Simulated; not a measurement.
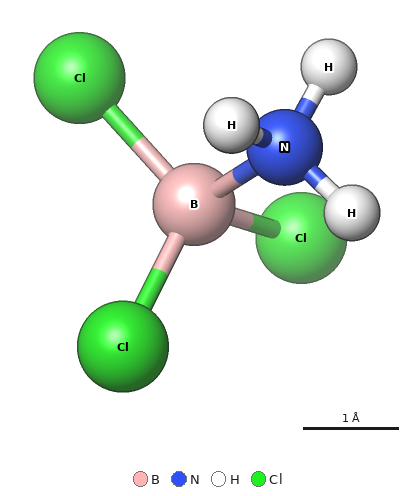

Fig. 1: The structure as given in the input (ball-and-stick view, seen at a tilt).

Single-point calculation of BNH3Cl3

System: BNH3Cl3 (B(NH3)Cl3).
Method: RKS B3LYP-D4/6-31G.

The geometry comes from this level: PBE0-D4/def2-SVP.

**The program's output**
```
Functional definition: B3LYP
  name "B3LYP"
  cite "Stephens, Devlin, Chabalowski & Frisch, J. Phys. Chem. 98, 11623 (1994) doi:10.1021/j100096a001"
  cite "Becke, Phys. Rev. A 38, 3098 (1988) doi:10.1103/PhysRevA.38.3098"
  cite "Lee, Yang & Parr, Phys. Rev. B 37, 785 (1988) doi:10.1103/PhysRevB.37.785"
  cite "Vosko, Wilk & Nusair, Can. J. Phys. 58, 1200 (1980) doi:10.1139/p80-159"
  parameter a0 = 0.2
  parameter ax = 0.72
  parameter ac = 0.81
  exchange = (1 - a0 - ax)*slater_x + ax*b88_x + a0*exact_x
  correlation = (1 - ac)*vwn_rpa_c + ac*lyp_c
these checks for a lower state are left out or cut short: starts
774 factors; integrals over basis functions are off by at most 1.8e-4 eV
mean field evaluation 1: about -39781.7994 eV, gradient 3.9e1 eV
mean field evaluation 2: about -39780.4680 eV, gradient 4.7e1 eV
mean field evaluation 4: about -39785.0995 eV, gradient 9.6e-1 eV
mean field evaluation 8: about -39785.2289 eV, gradient 8.6e-2 eV
mean field -39785.22892462 eV, -1462.0801955829 hartree, gradient 3.1e-5 eV, S^2 0.000000; 0 other end points of the search recorded, 0 dependent functions left out
reference -39785.22914796 eV, -1462.0802037907 hartree; 33, 33 occupied and 30, 30 virtual orbitals, 774 factors
Total energy: -39785.64706800 eV, -1462.0955620689 hartree
Checks for a lower state left out: starts
```

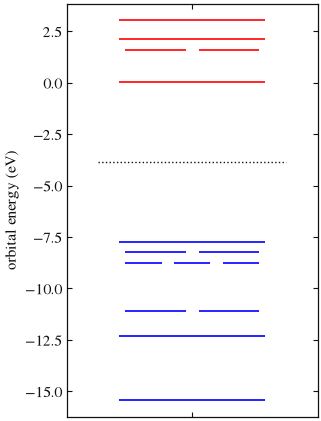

Fig. 2: Orbital energies near the frontier; the dotted line parts filled from empty levels, and levels within 0.02 eV of each other stand side by side. Highest filled −7.74 eV, lowest empty 0.03 eV, 7.77 eV apart.

This output came from the following input.

**The input**
```yaml
crystal:
  periodic: [false, false, false]
  atoms:
    - {symbol: B, position_ang: [-0.002154, 0.002562, -0.766274]}
    - {symbol: N, position_ang: [0.002396, -0.002857, 0.853249]}
    - {symbol: H, position_ang: [-0.957947, 0.020106, 1.205758]}
    - {symbol: H, position_ang: [0.504935, 0.816461, 1.204274]}
    - {symbol: H, position_ang: [0.463155, -0.848610, 1.198864]}
    - {symbol: Cl, position_ang: [1.764392, -0.032169, -1.237054]}
    - {symbol: Cl, position_ang: [-0.855968, 1.553259, -1.224391]}
    - {symbol: Cl, position_ang: [-0.918820, -1.508743, -1.234426]}
basis:
  gaussian: {orbitals: 6-31G}
hamiltonian: {xc: {name: B3LYP}, dispersion: d4}
scf: {omitted_lower_state_checks: [starts]}
output: {orbitals: {seedname: orbitals}}
```

Command:
```bash
dft run in.yaml --threads 4 --pin off --events-out ev --progress --plain --max-ram 3916MiB
```

**Summary**

```json
{"quantity": "outcome", "value": "converged"}
{"quantity": "total energy", "value": "−39785.6471 eV"}
{"quantity": "mean-field energy", "value": "−39785.2291 eV"}
{"quantity": "dispersion energy", "value": "−0.4179 eV"}
{"quantity": "SCF solution under orbital rotations", "value": "stable"}
{"quantity": "HOMO", "value": "−7.74 eV"}
{"quantity": "LUMO", "value": "0.03 eV"}
{"quantity": "hardware", "value": "4 threads of Arm Neoverse V1, 23 GiB of memory available, shared host"}
{"quantity": "wall time", "value": "0.75 s (CPU time 2.5 s)"}
{"quantity": "peak memory", "value": "0.39 GiB"}
```
